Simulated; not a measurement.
# Density of states of 1T-PtSe₂ trilayer

1T-PtSe₂ trilayer, a = 3.724 Å in the plane. A PBEsol calculation by the program (a plane-wave cutoff of 420 eV and 12 × 12 × 1 k-points). The curves are smoothed (Gaussian, σ = 0.1 eV). Zero is the Fermi level.

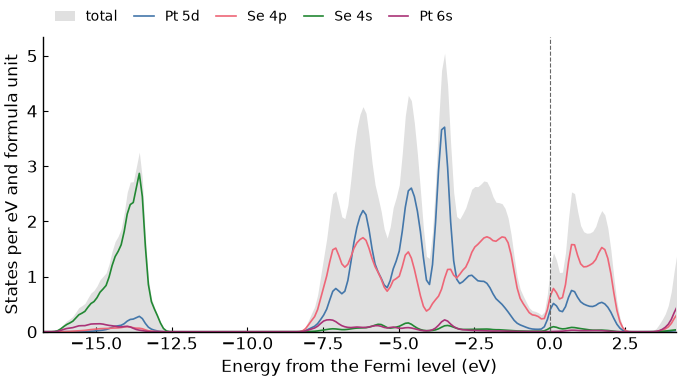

At the Fermi level lie 1.1 states per eV and formula unit, a mix of Se 4p (56 %) and Pt 5d (35 %). From the Fermi level filled states run without a break down to −8.1 eV; the lowest 1 eV of this range is a mix of Se 4p (60 %), Pt 5d (25 %) and Pt 6s (12 %). The highest peak of filled states in the plot, at about −3.5 eV, is mostly Pt 5d (72 %) with Se 4p (21 %).

The run has no spin–orbit coupling, which matters for Pt.

The run (SCF, states at listed k-points, fields at the nuclei and DOS, PBEsol, PtSe2, 9 atoms, k-mesh 12×12×1, cutoff 420 eV) took 24 s on 4 threads of Arm Neoverse V2, shared host.
